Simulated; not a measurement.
## Electronic structure of Ga in real space

```
Ga
1.0
     4.47010    0.00000   -0.67051
     0.00000    7.59732    0.00000
    -0.67347    0.00000    4.48978
Ga
8
Direct
  0.25000 0.59408 0.08325
  0.75000 0.09408 0.08325
  0.25000 0.09408 0.41675
  0.75000 0.59408 0.41675
  0.25000 0.90592 0.91675
  0.75000 0.40592 0.91675
  0.25000 0.40592 0.58325
  0.75000 0.90592 0.58325
```

Space group C2/c; changed on purpose from its base cell (engineering shear strain xz -0.3000, normal strain along z +0.0000); not relaxed (largest force 1.3 eV/Å); computed pressure about 7 GPa in this cell.

Level of theory: DFT PBEsol, scalar-relativistic, plane waves, PAW.

The density is the valence pseudo-density of a PAW calculation; it isn't the true density close to the nuclei.

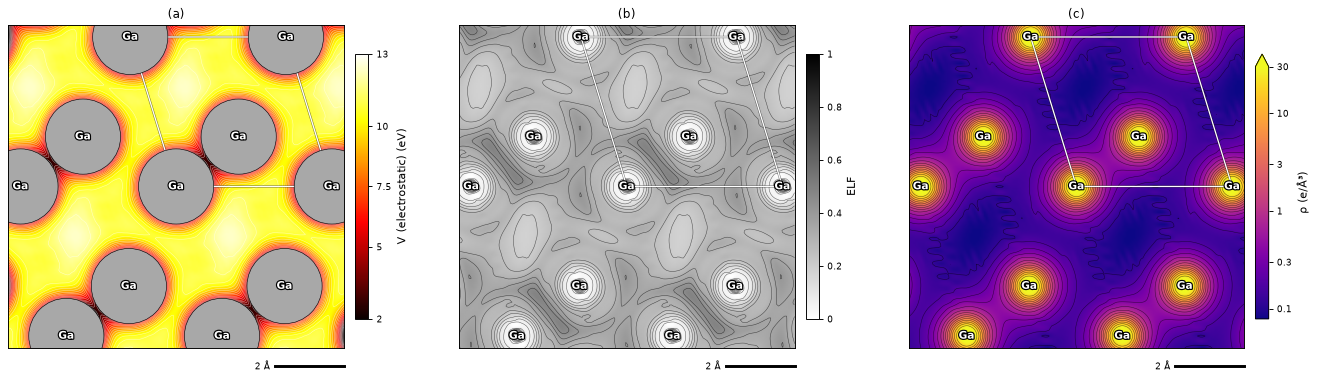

Figure 1. (a) electrostatic potential (local pseudopotential plus Hartree) felt by an electron; (b) electron localisation function; (c) valence pseudo-density on the (010) plane of the conventional cell. Grey discs cover the atomic cores in the potential map.

Question: What does the map show?

Answer: Atoms in the plane: Ga. Ga–Ga (2.32 Å): the density is about 0.46 e/Å³ at the midpoint; the ELF is about 0.45 at the midpoint. Between the atoms the lowest density in this plane is 0.08 e/Å³. Outside the cores the potential energy rises away from the atoms and is highest about 1.8 Å from the nearest atoms; its zero is arbitrary.

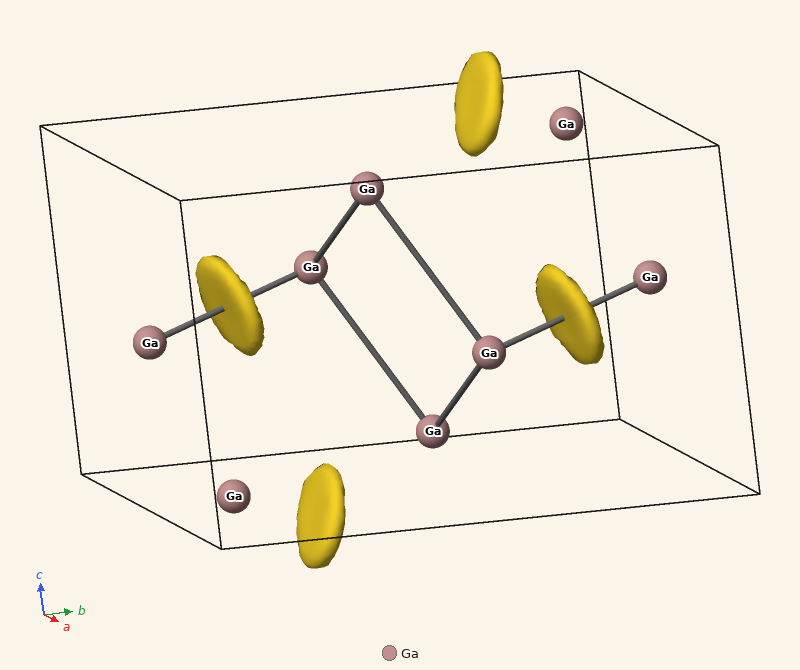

Figure 2. Isosurface of the electron localisation function at 0.55 (yellow), seen slightly off an axis. Only the valence region is drawn (cores and ρ < 0.01 e/Å³ removed). Sticks mark near contacts.

Question: Where are the electrons localised?

Answer: The ELF exceeds this value in four regions between bonded Ga–Ga atoms, counted in one cell of 8 atoms. Any copies at cell faces, edges or corners count once. Along the contacts the grid gives the following. Ga–Ga (2.49 Å): the ELF peaks at about 0.60 between the atoms.

Question: Does the calculation give a band gap?

Answer: It is gapless in this calculation (a metal or semimetal).

The PBEsol single point behind this (4 atoms in its input) took 35 s (wall time) on 4 threads of Intel Xeon at 2.5 GHz (Skylake/Cascade Lake), with a peak memory of 0.76 GiB. The command was `dft run input.yaml --threads 4 --pin off --max-ram 8192MiB --backend cpu --events-out ev --progress --plain --runs-dir out`. The host was shared, and the program was a development build.
